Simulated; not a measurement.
Geometry relaxation of Ti₅H

System: Ti₅H (slab, 6 atoms in the cell).
Method: DFT PBE, scalar-relativistic, plane waves, PAW, PAW set soft_1, no spin polarisation.

The structure derives from an entry of the Crystallography Open Database. The input holds or restrains some coordinates.

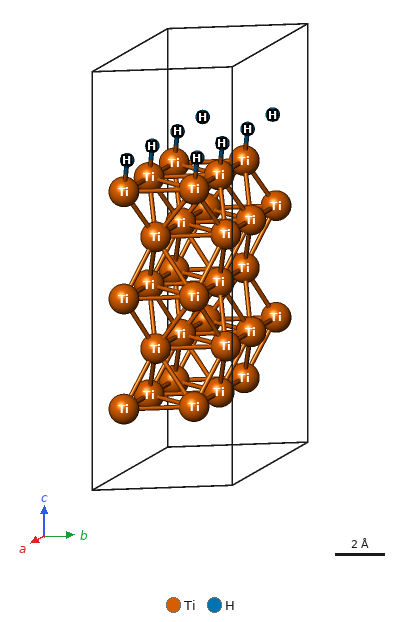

**Figure 1.** The input geometry (ball-and-stick view of the 3 × 2 repeat of the cell, with the vacuum cut short, seen slightly off an axis).

### The input
```yaml
crystal:
  lattice:
    - [2.9381632086, 0.0, 0.0]
    - [-1.4690816043, 2.5445239791, 0.0]
    - [0.0, 0.0, 24.711706814]
  atoms:
    - { symbol: Ti, position: [0.6666666667, 0.3333333333, 0.1618666015] }
    - { symbol: Ti, position: [0.3333333333, 0.6666666667, 0.2559609806] }
    - { symbol: Ti, position: [0.6666666667, 0.3333333333, 0.3506708119] }
    - { symbol: Ti, position: [0.3333333333, 0.6666666667, 0.4475655916] }
    - { symbol: Ti, position: [0.6666666667, 0.3333333333, 0.5346335206] }
    - { symbol: H, position: [1.0, 0.5, 0.5963472959] }
basis:
  ecutwfc: 420
kpoints:
  mp_grid: { grid: [9, 9, 1] }
hamiltonian:
  xc: pbe
  pseudopotentials: { kind: paw, paw: { folder: soft_1 } }
scf:
  occupations: { method: gaussian, width: 0.1 }
output:
  forces: true
  eigenvalues: true
relax:
  adjacent_minimum: "off"
  f_tol: 0.025
  max_steps: 16
  constraints: [{ sites: [0, 1, 2, 3, 4] }, { sites: [5], fix: xy }]
efield:
  axis: 3
  dipole_correction: true
  ramp_width: 0.04
```

Run as:
```bash
dft run input.yaml --threads 1 --pin off --max-ram 3072MiB --backend cpu --events-out ev --progress --plain --runs-dir out
```

### The program's output
```
Engine: dft, aarch64-unknown-linux-gnu
Pseudopotentials: kind: paw
Pseudopotential: Ti, paw, valence charge 12, recommended cutoff 420 eV (normal), [file]
Pseudopotential: H, paw, valence charge 1, recommended cutoff 420 eV (normal), [file]
Functional definition: PBE
  parameter kappa = 0.804
  parameter beta = 0.06672455060314922
  exchange = pbe_x(kappa = kappa, mu = beta*pi^2/3)
  correlation = pbe_c(beta = beta)
Crystal: 6 atoms, lattice volume = 184.750 Å³
Basis set: ecut = 420 eV, 3563 PW (Γ), exchange–correlation on 40×40×360 points (8 copies of the dense FFT grid, shifted against one another)
Bands: 37, of which v1, the nominal top of the filled ones, is band 31 counted from 1 (30 counted from 0)
Symmetry: 2 space group operations
Space group: Cm (ITA 8), of the structure as read, at distance tolerance 5.7e-5 Å
k-points: 25 of 81 (time reversal used)
Non-local potential: Ti, projectors of the file, l = 0: 3, l = 1: 2, l = 2: 3, l = 3: 1
Non-local potential: H, projectors of the file, l = 0: 2, l = 1: 1
PAW form: soft (Blöchl's): semilocal exchange-correlation on the pseudo side does not see the compensation charge
PAW one-centre angular grid: Ti, 590 points (default); XC on 64 Gauss nodes
PAW one-centre angular grid: H, 110 points (default); XC on 64 Gauss nodes
Initial density: superposition of atomic densities (neutral atoms: chi_scale 0, normalization atom)
Initial wavefunctions: pseudopotential atomic-orbital guess
Functional: x = pbe(κ = 0.804, μ = 0.2195149727645171), c = pbe(β = 0.06672455060314922)
SCF iter   1: F=—  HF=-12515.505083 eV  |F-HF|=—  |Δ(HF+E_count)|=         —  Δρ=5.72e-2  dr2=6.80e1  ethr=3.10e-3  p=0.000 e·Å  D=2.96e-6 V/Å  ΔV_dip=-0.00 eV  dr2_dipole=2.14e1  V_vac-E_F(+/−)=8.17/8.17 eV  ⟨swp⟩=9.2  Hψ=4436  notcnv=0
efield: sawtooth ramp at fractional position 0.8591 (placed from the atoms, in the widest stretch of the axis that holds none; the zero of the levels goes with the place), width 0.0400; the density the first Hamiltonian is built on has a dipole p = 0.000 e·Å; the dipole correction subtracts the counter field D = 2.96e-6 V/Å, which shifts the + side's vacuum level by -0.00 eV against the − side's; the planar-averaged density in the ramp window peaks in size at 5.3e-6 e/Å³
preconditioner: auto → LDOS  [metal: Δε(μ)=0.016 eV  Ē_g=2.788 eV  σ=0.100 eV  W_gap=0.09  n_scr=16 (ndim 8)  ℏωp=12.5 eV  f_vac=0.434  D(μ)=6.56/eV (n_scr^D=48)  β→1.0]
SCF iter   2: F=—  HF=-12523.742876 eV  |F-HF|=—  |Δ(HF+E_count)|=    8.24e0  Δρ=1.21e-1  dr2=6.97e2  ethr=3.10e-3  p=-0.370 e·Å  D=-3.63e-1 V/Å  ΔV_dip=8.96 eV  dr2_dipole=4.55e2  V_vac-E_F(+/−)=5.96/-3.00 eV  ⟨swp⟩=13.8  Hψ=6864  notcnv=0  defer=20  recentre
SCF iter   3: F=—  HF=-12513.466922 eV  |F-HF|=—  |Δ(HF+E_count)|=    1.03e1  Δρ=3.72e-2  dr2=3.75e1  ethr=3.10e-3  p=-0.011 e·Å  D=-1.11e-2 V/Å  ΔV_dip=0.27 eV  dr2_dipole=1.45e1  V_vac-E_F(+/−)=7.28/7.04 eV  ⟨swp⟩=11.6  Hψ=5374  notcnv=0  defer=11
SCF iter   4: F=—  HF=-12512.641446 eV  |F-HF|=—  |Δ(HF+E_count)|=   8.25e-1  Δρ=1.18e-2  dr2=1.97e0  ethr=3.10e-3  p=0.158 e·Å  D=1.54e-1 V/Å  ΔV_dip=-3.82 eV  dr2_dipole=2.56e-1  V_vac-E_F(+/−)=6.10/9.88 eV  ⟨swp⟩=5.7  Hψ=1977  notcnv=0  defer=9
SCF iter   5: F=—  HF=-12512.509940 eV  |F-HF|=—  |Δ(HF+E_count)|=   1.32e-1  Δρ=9.51e-3  dr2=2.35e0  ethr=3.10e-3  p=0.055 e·Å  D=5.39e-2 V/Å  ΔV_dip=-1.33 eV  dr2_dipole=7.77e-1  V_vac-E_F(+/−)=5.94/7.26 eV  ⟨swp⟩=2.0  Hψ=1143  notcnv=0  defer=7
SCF iter   6: F=—  HF=-12512.452839 eV  |F-HF|=—  |Δ(HF+E_count)|=   5.71e-2  Δρ=4.28e-3  dr2=6.53e-2  ethr=3.10e-3  p=-0.126 e·Å  D=-1.23e-1 V/Å  ΔV_dip=3.04 eV  dr2_dipole=1.66e-4  V_vac-E_F(+/−)=5.86/2.86 eV  ⟨swp⟩=2.4  Hψ=1189  notcnv=0  defer=7
SCF iter   7: F=—  HF=-12512.481722 eV  |F-HF|=—  |Δ(HF+E_count)|=   2.89e-2  Δρ=3.24e-3  dr2=1.42e-1  ethr=1.07e-4  p=-0.150 e·Å  D=-1.47e-1 V/Å  ΔV_dip=3.63 eV  dr2_dipole=7.32e-6  V_vac-E_F(+/−)=5.57/1.97 eV  ⟨swp⟩=3.5  Hψ=1532  notcnv=0  defer=6
SCF iter   8: F=—  HF=-12512.449363 eV  |F-HF|=—  |Δ(HF+E_count)|=   3.24e-2  Δρ=1.17e-3  dr2=1.05e-2  ethr=1.07e-4  p=-0.044 e·Å  D=-4.35e-2 V/Å  ΔV_dip=1.07 eV  dr2_dipole=1.46e-3  V_vac-E_F(+/−)=5.65/4.58 eV  ⟨swp⟩=2.8  Hψ=1255  notcnv=0  defer=6
SCF iter   9: F=—  HF=-12512.450712 eV  |F-HF|=—  |Δ(HF+E_count)|=   1.35e-3  Δρ=6.20e-4  dr2=4.39e-3  ethr=1.73e-5  p=-0.032 e·Å  D=-3.12e-2 V/Å  ΔV_dip=0.77 eV  dr2_dipole=4.15e-4  V_vac-E_F(+/−)=5.64/4.87 eV  ⟨swp⟩=1.8  Hψ=1056  notcnv=0  defer=6
SCF iter  10: F=—  HF=-12512.450024 eV  |F-HF|=—  |Δ(HF+E_count)|=   6.88e-4  Δρ=2.10e-4  dr2=4.55e-4  ethr=7.20e-6  p=-0.048 e·Å  D=-4.67e-2 V/Å  ΔV_dip=1.16 eV  dr2_dipole=2.08e-4  V_vac-E_F(+/−)=5.64/4.48 eV  ⟨swp⟩=2.4  Hψ=1183  notcnv=0  defer=6
SCF iter  11: F=—  HF=-12512.450073 eV  |F-HF|=—  |Δ(HF+E_count)|=   4.92e-5  Δρ=9.60e-5  dr2=2.78e-5  ethr=7.47e-7  p=-0.049 e·Å  D=-4.79e-2 V/Å  ΔV_dip=1.18 eV  dr2_dipole=5.92e-6  V_vac-E_F(+/−)=5.63/4.45 eV  ⟨swp⟩=2.2  Hψ=1189  notcnv=0  defer=6
SCF iter  12: F=-12512.450093 eV  HF=-12512.450093 eV  |F-HF|=1.56e-7  |Δ(HF+E_count)|=   1.97e-5  Δρ=4.24e-5  dr2=4.72e-6  ethr=2.56e-8  p=-0.049 e·Å  D=-4.82e-2 V/Å  ΔV_dip=1.19 eV  dr2_dipole=1.80e-6  V_vac-E_F(+/−)=5.63/4.44 eV  ⟨swp⟩=17.0  Hψ=5496  notcnv=0
SCF 1 converged in 12 iterations: F = -12512.450093 eV  dr2 = 4.72e-6
  greatest PAW one-centre occupation: 0.999 electrons in one spin orbital (limit 2), on the Ti atom at site 2 (counted from 0), in its partial waves of l = 0
relax step   1: F+E_penalty+E_count = -12512.45009266 eV  Δ(F+E_penalty+E_count) = +0.000e0 eV  max|allowed force component| = 4.142e-2 eV/Å  Δτ_max = 0.0000 Å  (12 SCF iters, dr2 threshold 1.56e-5 eV, accepted)
Initial density: handed on by an earlier stage of this run
Initial wavefunctions: those handed on with the density
iter 1 solved again at ethr=2.27e-6 eV; its pass at ethr=3.10e-3 eV (dr2=1.38e-3 eV) is discarded
SCF iter   1: F=—  HF=-12512.450237 eV  |F-HF|=—  |Δ(HF+E_count)|=         —  Δρ=3.40e-4  dr2=1.38e-3  ethr=2.27e-6  p=-0.049 e·Å  D=-4.82e-2 V/Å  ΔV_dip=1.19 eV  dr2_dipole=6.39e-4  V_vac-E_F(+/−)=5.63/4.44 eV  ⟨swp⟩=1.0  Hψ=2450  notcnv=0
efield: sawtooth ramp at fractional position 0.8591 (handed on by an earlier solve), width 0.0400; the density the first Hamiltonian is built on has a dipole p = -0.049 e·Å; the dipole correction subtracts the counter field D = -4.82e-2 V/Å, which shifts the + side's vacuum level by +1.19 eV against the − side's; the planar-averaged density in the ramp window peaks in size at 1.3e-5 e/Å³
preconditioner: auto → LDOS  [metal: Δε(μ)=0.006 eV  Ē_g=2.394 eV  σ=0.100 eV  W_gap=0.03  n_scr=16 (ndim 8)  ℏωp=12.5 eV  f_vac=0.449  D(μ)=9.37/eV (n_scr^D=100)  β→1.0]
SCF iter   2: F=—  HF=-12512.450210 eV  |F-HF|=—  |Δ(HF+E_count)|=   2.67e-5  Δρ=1.64e-4  dr2=1.34e-4  ethr=2.26e-6  p=-0.048 e·Å  D=-4.72e-2 V/Å  ΔV_dip=1.17 eV  dr2_dipole=5.27e-8  V_vac-E_F(+/−)=5.61/4.44 eV  ⟨swp⟩=2.0  Hψ=1005  notcnv=0
SCF iter   3: F=—  HF=-12512.450205 eV  |F-HF|=—  |Δ(HF+E_count)|=   5.38e-6  Δρ=7.12e-5  dr2=2.53e-5  ethr=2.20e-7  p=-0.049 e·Å  D=-4.79e-2 V/Å  ΔV_dip=1.18 eV  dr2_dipole=3.78e-6  V_vac-E_F(+/−)=5.62/4.44 eV  ⟨swp⟩=2.1  Hψ=1172  notcnv=0
SCF iter   4: F=—  HF=-12512.450205 eV  |F-HF|=—  |Δ(HF+E_count)|=   4.49e-7  Δρ=1.13e-5  dr2=4.88e-7  ethr=4.15e-8  p=-0.049 e·Å  D=-4.78e-2 V/Å  ΔV_dip=1.18 eV  dr2_dipole=2.50e-7  V_vac-E_F(+/−)=5.62/4.44 eV  ⟨swp⟩=2.2  Hψ=1192  notcnv=0
SCF iter   5: F=—  HF=-12512.450205 eV  |F-HF|=—  |Δ(HF+E_count)|=   1.28e-7  Δρ=7.51e-6  dr2=1.65e-7  ethr=1.64e-10  p=-0.049 e·Å  D=-4.78e-2 V/Å  ΔV_dip=1.18 eV  dr2_dipole=3.06e-8  V_vac-E_F(+/−)=5.62/4.44 eV  ⟨swp⟩=6.9  Hψ=3689  notcnv=0
SCF iter   6: F=-12512.450205 eV  HF=-12512.450205 eV  |F-HF|=1.31e-8  |Δ(HF+E_count)|=   8.50e-8  Δρ=3.18e-6  dr2=2.57e-8  ethr=1.64e-10  p=-0.049 e·Å  D=-4.78e-2 V/Å  ΔV_dip=1.18 eV  dr2_dipole=1.63e-10  V_vac-E_F(+/−)=5.62/4.44 eV  ⟨swp⟩=4.7  Hψ=2849  notcnv=0
SCF 2 converged in 6 iterations: F = -12512.450205 eV  dr2 = 2.57e-8
relax step   2: F+E_penalty+E_count = -12512.45020483 eV  Δ(F+E_penalty+E_count) = -1.122e-4 eV  max|allowed force component| = 1.074e-2 eV/Å  Δτ_max = 0.0070 Å  (6 SCF iters, accepted)
```

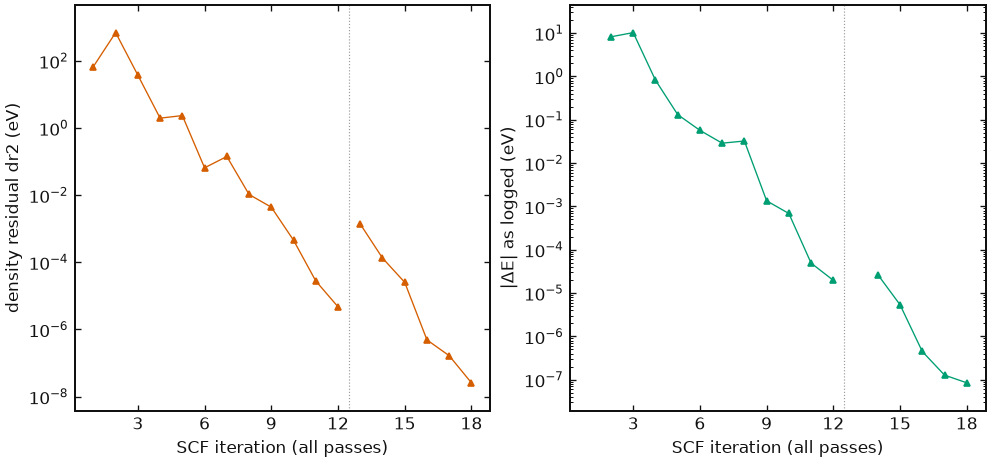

**Figure 2.** Convergence of the self-consistent field: density residual dr2 and size of the energy change against the SCF iteration. The dotted lines part the SCF passes of the relaxation: geometry steps, rejected trials and re-solves on a re-selected basis. The passes take 12 and 6 iterations.

```
SCF converged after 6 iterations
Free energy (F): -12512.450205 eV
Harris-Foulkes:  -12512.450205 eV  (|F-HF|=1.31e-8)
Internal energy: -12512.403444 eV  (E = F + TS)
E sigma→0 (E₀):  -12512.426825 eV
Entropy (-TS):   -0.046760 eV (-7.793 meV/atom)
Fermi energy:    3.772875 eV
Dipole field:    D = -0.047836 V/Å  (p = -0.048841 e·Å, saw-weighted, corrected)
Work function:   Φ+ = 5.6183 eV   Φ− = 4.4361 eV
Levels:          The Fermi level and band energies are counted from a zero that moves with the ramp; work functions are not
--- Per-component energies (eV) ---
  E_band       = -1365.271070
  E_kinetic    = 1416.811214
  E_local      = -56288.138537  (includes V_loc(G=0)·N_el)
  E_nonlocal   = 303.347158
  E_hartree    = 27405.410385
  E_xc         = -587.683146
  E_vxc        = -736.007523  (∫ρ·V_xc dr)
  E_paw        = -5211.470386  (= ΣΔE_a)
  E_vpaw       = -870.313457  (= ΣTr[D̂ρ^β])
  E_aug_tail   = -0.001334  (compensation charges beyond the density's cutoff)
  E_efield     = 0.001168  (sawtooth field / dipole correction)
  E_vefield    = -1.795774  (∫n·V_field dr)
  E_ewald      = 20449.320033
  E_smearing   = -0.046760  (= −TS)
  E_closure    = -0.000000  (closes the sum)
  Σ components = -12512.450205   (vs F -12512.450205, Δ=0.00e0)
--- Forces (eV/Å), atoms counted from 1 ---
  atom   1  Ti     0.00065288     0.00037694     0.53551814
  atom   2  Ti     0.00492006     0.00284060    -0.53410388
  atom   3  Ti    -0.00474848    -0.00274154     0.07998061
  atom   4  Ti     0.03278769     0.01892998    -0.63047335
  atom   5  Ti    -1.28788631    -0.74356151     0.53829189
  atom   6  H      1.25425154     0.72414247     0.01073555
  max |Σ_I F_I| component: 5.10e-5 eV/Å
--- Band table (eV; the first three rows and the last of 25) ---
  k-point 0: bands = ["-53.1609", "-53.1551", "-52.9901", "-52.9400", "-52.9042", "-29.6786", "-29.5957", "-29.3831", "-29.1834", "-29.1339", "-29.1284", "-29.1271", "-29.0875", "-28.9807", "-28.9704", "-28.9665", "-28.9451", "-28.9316", "-28.9077", "-28.9014", "-2.2761", "-1.7531", "-0.8851", "0.1098", "0.9053", "1.4459", "3.6405", "3.8997", "4.1705", "4.3449", "4.3472", "4.4123", "4.4267", "4.4288", "4.5083", "4.5088", "4.6229"]
  k-point 1: bands = ["-53.1508", "-53.1462", "-52.9801", "-52.9328", "-52.8986", "-29.6598", "-29.5811", "-29.3846", "-29.2430", "-29.1891", "-29.1415", "-29.1361", "-29.1053", "-29.0192", "-28.9995", "-28.9825", "-28.9705", "-28.9515", "-28.9441", "-28.9117", "-1.9505", "-1.4454", "-0.6030", "0.3839", "1.1833", "1.6350", "3.4624", "3.7044", "3.8171", "4.0818", "4.1864", "4.2938", "4.4246", "4.5248", "4.5697", "4.6048", "4.7100"]
  k-point 2: bands = ["-53.1252", "-53.1236", "-52.9540", "-52.9146", "-52.8853", "-29.6179", "-29.5448", "-29.4183", "-29.3685", "-29.3126", "-29.1971", "-29.1752", "-29.1663", "-29.1274", "-29.0892", "-29.0269", "-29.0192", "-28.9941", "-28.9736", "-28.9350", "-1.0692", "-0.6204", "0.1218", "1.0363", "1.8105", "2.0571", "2.9036", "3.2040", "3.4710", "3.5456", "3.7523", "4.0766", "4.2069", "4.4337", "4.5755", "4.7286", "4.9185"]
  k-point 24: bands = ["-53.0764", "-53.0712", "-52.8913", "-52.8771", "-52.8657", "-29.6245", "-29.5960", "-29.5552", "-29.5214", "-29.4072", "-29.3578", "-29.3441", "-29.2843", "-29.2692", "-29.1649", "-29.1325", "-29.0935", "-29.0689", "-29.0504", "-29.0152", "0.7825", "1.4532", "1.5644", "1.7431", "1.8856", "1.9268", "2.4104", "2.7098", "2.9100", "3.0274", "3.9274", "4.1045", "4.2526", "4.5229", "4.7539", "4.8359", "5.0692"]
--- Relaxed structure (2 steps of the walk, 2 accepted, 0 SCFs on fresh bases) ---
  F+E_penalty+E_count = -12512.45020483 eV   max|allowed force component| = 1.074e-2 eV/Å
  atoms:
    - { symbol: Ti, position: [0.6666666667, 0.33333333334999987, 0.1618666015] }
    - { symbol: Ti, position: [0.3333333333, 0.66666666665, 0.2559609806] }
    - { symbol: Ti, position: [0.6666666667, 0.33333333334999987, 0.3506708119] }
    - { symbol: Ti, position: [0.3333333333, 0.66666666665, 0.4475655916] }
    - { symbol: Ti, position: [0.6666666667, 0.33333333334999987, 0.5346335206] }
    - { symbol: H, position: [0.9999999999999998, 0.4999999999999999, 0.5960658048415206] }
```

### Trajectory as extended XYZ (Å, eV, eV/Å), 2 frames, from step=1 to step=2
```
6
Lattice="2.9382 0.0000 0.0000 -1.4691 2.5445 0.0000 0.0000 0.0000 24.7117" Properties=species:S:1:pos:R:3:forces:R:3 step=1 energy=-12512.45009
Ti    1.4691    0.8482    4.0000    0.0006   0.0004   0.5348
Ti    0.0000    1.6963    6.3252    0.0049   0.0028  -0.5334
Ti    1.4691    0.8482    8.6657   -0.0046  -0.0027   0.0803
Ti    0.0000    1.6963   11.0601    0.0327   0.0189  -0.6306
Ti    1.4691    0.8482   13.2117   -1.2624  -0.7289   0.5902
H     2.2036    1.2723   14.7368    1.2288   0.7095  -0.0414
6
Lattice="2.9382 0.0000 0.0000 -1.4691 2.5445 0.0000 0.0000 0.0000 24.7117" Properties=species:S:1:pos:R:3:forces:R:3 step=2 energy=-12512.45020
Ti    1.4691    0.8482    4.0000    0.0007   0.0004   0.5355
Ti    0.0000    1.6963    6.3252    0.0049   0.0028  -0.5341
Ti    1.4691    0.8482    8.6657   -0.0047  -0.0027   0.0800
Ti    0.0000    1.6963   11.0601    0.0328   0.0189  -0.6305
Ti    1.4691    0.8482   13.2117   -1.2879  -0.7436   0.5383
H     2.2036    1.2723   14.7298    1.2543   0.7241   0.0107
```

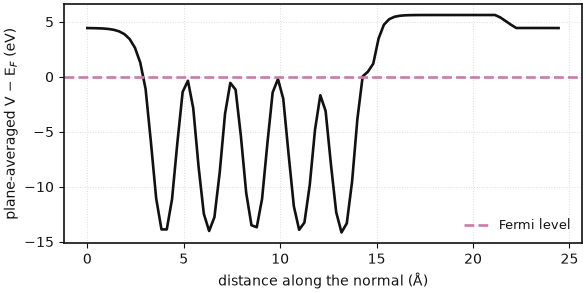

**Figure 3.** Plane average of the electrostatic potential energy of an electron across the cell, from the Fermi level. The vacuum level lies 5.62 eV above the Fermi level on the upper side and 4.44 eV on the lower.

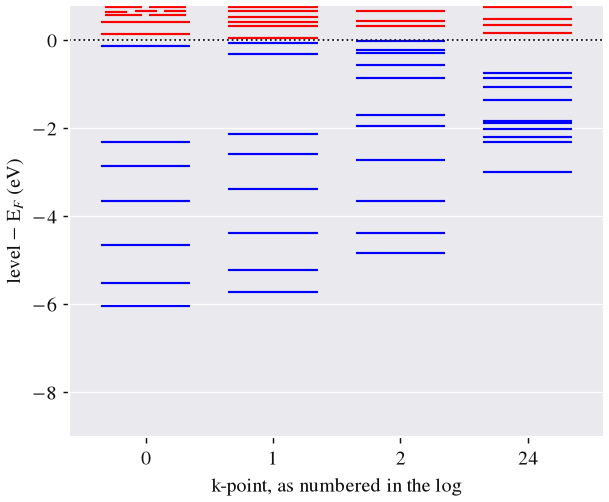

**Figure 4.** Kohn–Sham levels near the Fermi level (dotted) at the few k-points that the log prints; levels within 0.02 eV of each other stand side by side. The system is metallic on the full mesh.

### Summary

| quantity | value |
| --- | --- |
| outcome | converged under the restraints of the input |
| electrons treated | 61 |
| free energy | −12512.4502 eV |
| work function, top face | 5.62 eV |
| work function, bottom face | 4.44 eV |
| Fermi energy | 3.773 eV |
| gap on the k-point mesh | none (metallic) |
| final volume | 184.75 Å³ |
| work function (upper face) | 5.62 eV |
| largest force (length of the vector) at the end, held atoms and coordinates included | 1.582 eV/Å |
| hardware | 1 thread of Arm Neoverse V2, 24 GiB of memory available, shared host |
| wall time | 41 s |
| peak memory | 0.43 GiB |
